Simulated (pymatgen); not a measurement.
# Two forms of RhSi told apart by their powder lines

RhSi is shown here in two structures: orthorhombic Pnma with a = 5.549 Å, b = 3.088 Å and c = 6.388 Å, and cubic P2₁3 with a = 4.686 Å; both cells were computed by DFT. Both patterns are computed, not measured: kinematic X-ray intensities for Cu Kα radiation (1.5418 Å) from 10° to 60°, with the atoms at rest and neutral spherical atoms. Lines under 0.5 % of the strongest are left out.

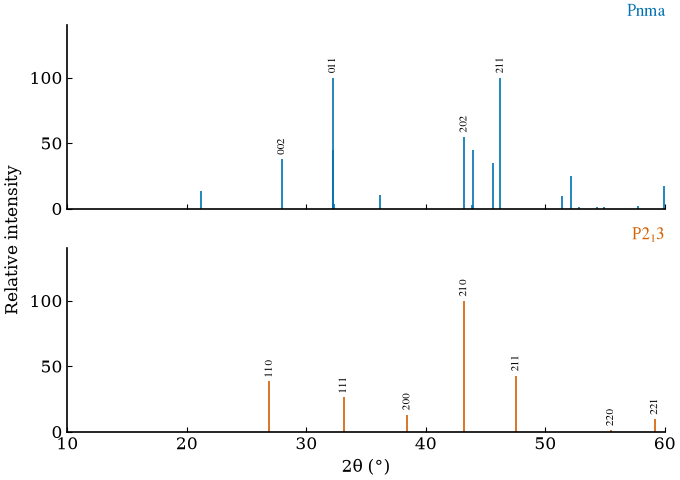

A line at 46.23° (100 %) points to Pnma: P2₁3 has none within 0.6° of it. A line at 47.53° (43 %) points to P2₁3: Pnma has none within 0.6° of it. The Pnma form takes 13.7 Å³ an atom, the P2₁3 form 12.9 Å³. The simulation doesn't tell which of the two is stable.

Measured cost of the runs behind these results (pymatgen, X-ray powder pattern, SiRh): 2 runs, 1.6 s each, on 1 thread of Arm Neoverse V1, shared host.
